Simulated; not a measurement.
# Bands by layer and vacuum level of bilayer T-CdCl2, part 3 of 3

Aim: the bands that angle-resolved photoemission would see on bilayer T-CdCl2, and the vacuum level.

DFT, PBEsol, plane-wave PAW, default files, scalar-relativistic (the session's first sound run).

So far, gap on the k-mesh (eV): step 2 (relaxing the atoms) 3.79.

## 3. Bands by layer (continued)

Shapes are the site's partial DOS without matrix elements, which overweights lines from ligand s bands. Emission peaks, by row:

| line | energy (eV) | height (%) |
| --- | --- | --- |
| Cl K-beta | -6.28 | 12.28 |
| Cl K-beta | -1.38 | 87.74 |
| Cl K-beta | -0.38 | 100 |
| Cl K-beta, E along x | -6.33 | 13.19 |
| Cl K-beta, E along x | -1.43 | 90.47 |
| Cl K-beta, E along x | -0.33 | 90.68 |
| Cl K-beta, E along y | -6.33 | 13.19 |
| Cl K-beta, E along y | -1.43 | 90.47 |
| Cl K-beta, E along y | -0.33 | 90.68 |
| Cl K-beta, E along z | -6.18 | 10.92 |
| Cl K-beta, E along z | -2.93 | 49.57 |
| Cl K-beta, E along z | -0.38 | 118.7 |
| Cl L2,3 | -13.18 | 100 |

Recipe: projected DOS times atomic cross section and asymmetry factor (unpolarised light, 90° from the beam), occupied states only, Fermi edge at 300 K, a Lorentzian width of 0.05 eV growing by 0 eV per eV of binding energy, and a resolution of 0.3 eV. Each atom is damped by exp[−depth/(λ cos θ)], θ = 75° from the normal, λ from the universal curve. Curves are cut 10 eV under the photon energy, above any shell that the free atom's threshold puts out of reach, or at the lower edge of the window: 11.2 eV at 21.2 eV, 15.7 eV at 40.8 eV, 15.7 eV at 1486.7 eV, 15.7 eV at 8047.8 eV and 15.7 eV at 9251.7 eV. A star in tables and legends marks shells that hold the states left over by the projection (0.7 % of the filled ones), a stand-in for orbitals that the files don't project on. Matrix elements of the solid and inelastic losses aren't modelled, nor non-dipole terms, which matter above 3 keV.

Share of each shell in the spectrum's area (%), by photon energy:

| shell | 21.2 eV | 40.8 eV | 1486.7 eV | 8047.8 eV | 9251.7 eV |
| --- | --- | --- | --- | --- | --- |
| Cl 3s | 0.0 | 4.8 | 15.9 | 42.9 | 46.0 |
| Cl 3p | 84.4 | 5.6 | 12.0 | 6.1 | 5.7 |
| Cd 5s | 0.0 | 0.1 | 0.8 | 5.1 | 5.9 |
| Cd 4d | 15.5 | 89.5 | 71.2 | 45.7 | 42.1 |

Regions along c: top from 14.0 to 20.2 Å, middle from 9.7 to 14.0 Å.

States with weight above 0.08 nearest the zero at K of the zone, within the window kept, -6.1 to 5.5 eV (levels that the program groups as degenerate share a row):

| E (eV) | weight, total | weight, top | weight, middle |
| --- | --- | --- | --- |
| -6.00 | 2.00 | 0.90 | 0.20 |
| -3.47 | 2.00 | 0.60 | 0.80 |
| -2.36 | 1.00 | 0.23 | 0.54 |
| -2.30 | 2.00 | 0.71 | 0.59 |
| -2.15 | 1.00 | 0.28 | 0.45 |
| -1.91 | 2.00 | 0.61 | 0.78 |
| -0.50 | 1.00 | 0.36 | 0.28 |
| -0.39 | 2.00 | 0.54 | 0.93 |
| -0.29 | 1.00 | 0.32 | 0.36 |
| 5.44 | 2.00 | 0.69 | 0.61 |

States with weight above 0.08 nearest the zero at Γ of the zone, within the window kept, -6.1 to 5.5 eV (levels that the program groups as degenerate share a row):

| E (eV) | weight, total | weight, top | weight, middle |
| --- | --- | --- | --- |
| -3.06 | 1.00 | 0.29 | 0.41 |
| -2.70 | 1.00 | 0.37 | 0.27 |
| -1.15 | 1.00 | 0.33 | 0.34 |
| -0.72 | 2.00 | 0.45 | 1.11 |
| -0.63 | 2.00 | 0.56 | 0.89 |
| -0.48 | 1.00 | 0.28 | 0.43 |
| -0.07 | 2.00 | 0.67 | 0.67 |
| 0.00 | 2.00 | 0.56 | 0.89 |
| 3.79 | 1.00 | 0.32 | 0.35 |
| 4.41 | 1.00 | 0.35 | 0.30 |

States with weight above 0.08 nearest the zero at M of the zone, within the window kept, -6.1 to 5.5 eV (levels that the program groups as degenerate share a row):

| E (eV) | weight, total | weight, top | weight, middle |
| --- | --- | --- | --- |
| -3.01 | 1.00 | 0.29 | 0.41 |
| -2.80 | 1.00 | 0.33 | 0.34 |
| -1.64 | 1.00 | 0.25 | 0.49 |
| -1.58 | 1.00 | 0.33 | 0.34 |
| -1.51 | 1.00 | 0.30 | 0.41 |
| -1.33 | 1.00 | 0.27 | 0.46 |
| -0.46 | 1.00 | 0.34 | 0.31 |
| -0.21 | 1.00 | 0.31 | 0.38 |
| -0.07 | 1.00 | 0.30 | 0.40 |
| -0.05 | 1.00 | 0.27 | 0.46 |

The largest force component on a free atom is 0.055 eV/Å, a little over the usual target of 0.03 eV/Å.

## 4. With spin–orbit coupling

This step: DFT, PBEsol, plane-wave PAW, default files, with spin-orbit coupling.

Spin–orbit coupling splits and shifts levels of heavy atoms, so the bands are solved again with spinors.

File input.yaml:

```yaml
crystal:
  lattice:
    - [3.7783254248, 0.0, 0.0]
    - [-1.8891627124, 3.2721258016, 0.0]
    - [0.0, 0.0, 23.73]
  atoms:
    - { symbol: Cl, position: [0.0, 0.0, 0.6806902062] }
    - { symbol: Cd, position: [0.3333333333, 0.6666666667, 0.61979454] }
    - { symbol: Cl, position: [0.6666666667, 0.3333333333, 0.5593843076] }
    - { symbol: Cl, position: [0.3333333333, 0.6666666667, 0.4406156924] }
    - { symbol: Cd, position: [0.6666666667, 0.3333333333, 0.38020546] }
    - { symbol: Cl, position: [0.0, 0.0, 0.3193097938] }
kpoints:
  mp_grid: { grid: [12, 12, 1] }
  band_path:
    path:
      - [0.3333333333333, 0.3333333333333, 0.0]
      - [0.0, 0.0, 0.0]
      - [0.5, 0.0, 0.0]
      - [0.3333333333333, 0.3333333333333, 0.0]
    npoints: 20
scf:
  occupations: { method: fermi_dirac, width: 0.02 }
  n_extra_bands: 18
hamiltonian:
  xc: pbesol
  pseudopotentials: { kind: paw_fr }
output:
  forces: true
  write_potential: true
  volumetric_format: []
  fatbands: true
magnetization:
  noncollinear: true
  spin_orbit: true
```

Started as:

```
$ dft run input.yaml --threads 4 --pin off --max-ram 12288MiB --backend cpu --events-out ev --progress --plain --runs-dir out
```

Numbers of over 12 decimals in the logs are rounded to 6 here.

Output:

```text
[...]
non-collinear run that drives no moment, with spin-orbit: no starting moment large enough to seed its density (crystal.atoms[].spin), no starting occupations that ask for one, no magnetisation constraint and no magnetic field, so the semilocal B_xc is pinned to zero
Crystal: 6 atoms, lattice volume = 293.378 Å³
Basis set: ecut = 420 eV, 5719 PW (Γ), exchange–correlation on 54×54×320 points (8 copies of the dense FFT grid, shifted against one another)
Bands: 86, of which v1, the nominal top of the filled ones, is band 68 counted from 1 (67 counted from 0)
Symmetry: 12 space group operations + 12 with time reversal
[...]
k-points: 19 of 144
Projection manifold: j_resolved (fully-relativistic pseudo-atomic orbitals)
[...]
SCF iter   1: F=—  HF=-20624.240663 eV  |F-HF|=—  |Δ(HF+E_count)|=         —  Δρ=2.30e-2  dr2=3.47e0  dr2_m=0.00e0 (ungated)  ethr=3.10e-3  |M|=0.00e0 ∫|m|=0.00e0 μB  |m|>n=0.0e0 m-floor=0.0e0 τ_xc=0.0e0  β_m=0.30  ⟨swp⟩=10.7  Hψ=4640  notcnv=0  defer=42
[...]
spin=Noncollinear: Resta preconditioning applied to the charge; magnetization (m_x, m_y, m_z) channels mix plain (no charge-response kernel on spin).
SCF iter   2: F=—  HF=-20623.439057 eV  |F-HF|=—  |Δ(HF+E_count)|=   8.02e-1  Δρ=1.32e-2  dr2=9.17e-1  dr2_m=0.00e0 (ungated)  ethr=3.10e-3  |M|=0.00e0 ∫|m|=0.00e0 μB  |m|>n=0.0e0 m-floor=0.0e0 τ_xc=0.0e0  β_m=0.45  ⟨swp⟩=2.6  Hψ=1207  notcnv=0  defer=246
[...]
SCF iter   9: F=-20623.155175 eV  HF=-20623.155175 eV  |F-HF|=8.62e-10  |Δ(HF+E_count)|=   3.91e-8  Δρ=9.00e-7  dr2=2.59e-9  dr2_m=0.00e0 (ungated)  ethr=1.47e-10  |M|=0.00e0 ∫|m|=0.00e0 μB  |m|>n=0.0e0 m-floor=0.0e0 τ_xc=0.0e0  ⟨swp⟩=10.1  Hψ=4879  notcnv=0
SCF 1 converged in 9 iterations: F = -20623.155175 eV  dr2 = 2.59e-9
[...]
SCF converged after 9 iterations
Magnetization: |M| = 0.0000 μB,  M = (+0.0000, +0.0000, +0.0000) μB
Absolute magnetization: 0.0000 μB (∫|m|)
  site 0: m = (+0.0000, +0.0000, +0.0000) μB, |m| = 0.0000 μB  (R = 1.08 Å)
  site 1: m = (+0.0000, +0.0000, +0.0000) μB, |m| = 0.0000 μB  (R = 1.08 Å)
  site 2: m = (+0.0000, +0.0000, +0.0000) μB, |m| = 0.0000 μB  (R = 1.08 Å)
  site 3: m = (+0.0000, +0.0000, +0.0000) μB, |m| = 0.0000 μB  (R = 1.08 Å)
  site 4: m = (+0.0000, +0.0000, +0.0000) μB, |m| = 0.0000 μB  (R = 1.08 Å)
  site 5: m = (+0.0000, +0.0000, +0.0000) μB, |m| = 0.0000 μB  (R = 1.08 Å)
Free energy (F): -20623.155175 eV
[...]
Internal energy: -20623.155175 eV  (E = F + TS)
E sigma→0 (E₀):  -20623.155175 eV
Fermi energy:    -0.006499 eV
[...]
--- Forces (eV/Å), atoms counted from 1 ---
  atom   1  Cl     0.00000000    -0.00000000     0.03664562
  atom   2  Cd     0.00000000    -0.00000000     0.05472987
  atom   3  Cl    -0.00000000     0.00000000     0.02474863
  atom   4  Cl    -0.00000000    -0.00000000    -0.02474863
  atom   5  Cd     0.00000000     0.00000000    -0.05472987
  atom   6  Cl     0.00000000     0.00000000    -0.03664562
  max |Σ_I F_I| component: 2.31e-17 eV/Å
--- Band table (eV; the first three rows and the last of 19) ---
  k-point 0: bands = [... 64 lower, -1.9505, -1.9505, -1.9057, -1.9057, 1.8575, 1.8575, 2.4796, 2.4796, ... 14 higher]
  k-point 1: bands = [... 64 lower, -2.0152, -2.0152, -1.9358, -1.9358, 2.0928, 2.0928, 2.6311, 2.6311, ... 14 higher]
  k-point 2: bands = [... 64 lower, -2.0547, -2.0547, -1.9553, -1.9553, 2.6169, 2.6169, 2.9484, 2.9484, ... 14 higher]
  k-point 18: bands = [... 64 lower, -2.3113, -2.3113, -2.2160, -2.2160, 3.5067, 3.5067, 3.5073, 3.5073, ... 14 higher]
```

Elapsed: 91 s, on 4 threads of Intel Xeon Platinum 8488C (Sapphire Rapids), shared host; peak memory 2.3 GiB; 6 min of CPU time.

This step gave:

| Property | Result |
| --- | --- |
| free energy | -20623.1552 eV |
| Fermi energy | -0.006499 eV |
| gap on the k-mesh | 3.763 eV |
| gap on the path | 3.763 eV |
| least direct gap on the path | 3.763 eV |
| valence top on path | 0 eV |
| ionisation potential, upper face | 7.840 eV |
| upper vacuum level less the lowest empty level (Kohn–Sham affinity) | 4.077 eV |
| ionisation potential, lower face | 7.840 eV |

The electronic bands at the labelled points (eV, zero at the valence-band maximum; v1 is the highest filled band, c1 the lowest empty one):

| point | v4 | v3 | v2 | v1 |
| --- | --- | --- | --- | --- |
| K | -0.41 | -0.41 | -0.31 | -0.31 |
| Γ | -0.04 | -0.04 | 0.00 | 0.00 |
| M | -0.11 | -0.11 | -0.05 | -0.05 |
| K | -0.41 | -0.41 | -0.31 | -0.31 |

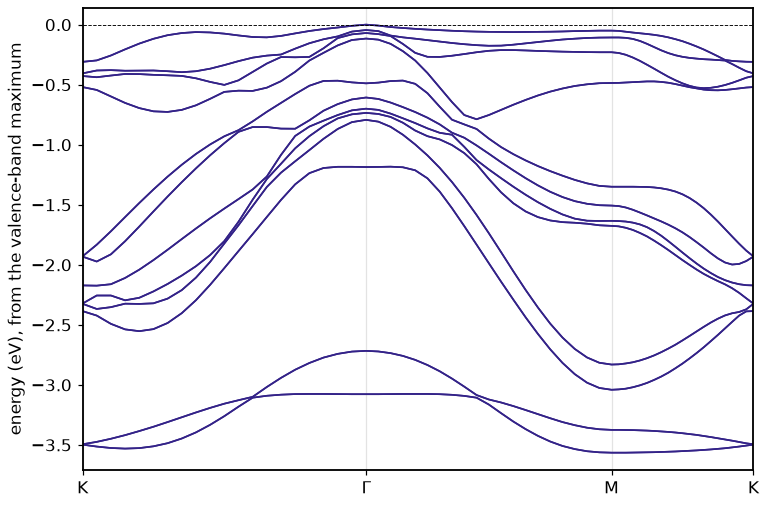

Electronic bands along the path.

Side by side:

| quantity | this run | base run | difference |
| --- | --- | --- | --- |
| ionisation potential, upper face (eV) | 7.8405 | 7.8665 | -0.0260 |
| upper vacuum level less the lowest empty level (Kohn–Sham affinity) (eV) | 4.0774 | 4.0793 | -0.00190 |
| gap on the k-mesh (eV) | 3.7632 | 3.7872 | -0.0240 |

## 5. What came out

```
ionisation potential          : 7.87 eV
electron affinity (Kohn–Sham) : 4.08 eV
```

The valence top of bilayer T-CdCl2 lies 7.87 eV below the vacuum and the lowest empty level 4.08 eV without spin–orbit coupling (7.84 and 4.08 eV with it). The gap on the path is direct at Γ. At 21.2 eV the valence spectrum has its highest listed peaks within 10.8 eV at 0.2 eV (Cl 3p), 1.5 eV (Cl 3p), 2.5 eV (Cl 3p), 3.3 eV (Cl 3p) and 6.2 eV (Cd 4d). At 1486.7 eV the valence spectrum has its highest listed peak within 13 eV at 6.1 eV (Cd 4d). The shell named is the one with most of the intensity, cross sections included, not always the one with most states there. In the main run, from 1486.7 eV towards hard X-rays the Cl 3s share grows by 30 points, as its cross section falls more slowly with photon energy than those of the shells it gains on. With spin-orbit coupling on, the ionisation potential moves from 7.87 to 7.84 eV. Semilocal functionals put filled localised shells such as Cd 4d too near the top of the filled states. The affinity uses the Kohn–Sham gap, which is too small, so the true affinity is lower and the true ionisation potential usually higher.

[Logs are printed without paths, hosts, clocks, repeated set-up lines and the standing remarks that a program may print on its own settings, such as how far it seeks lower states.]

[Hosts, paths, dates, database ids (printed as entryN), source tags and the programs' standing remarks are cut or masked in the printed files.]

[Maps of the electrostatic potential energy from the program leave out the sawtooth potential of an applied field or a dipole correction, so their vacuum need not be flat; work functions include it.]
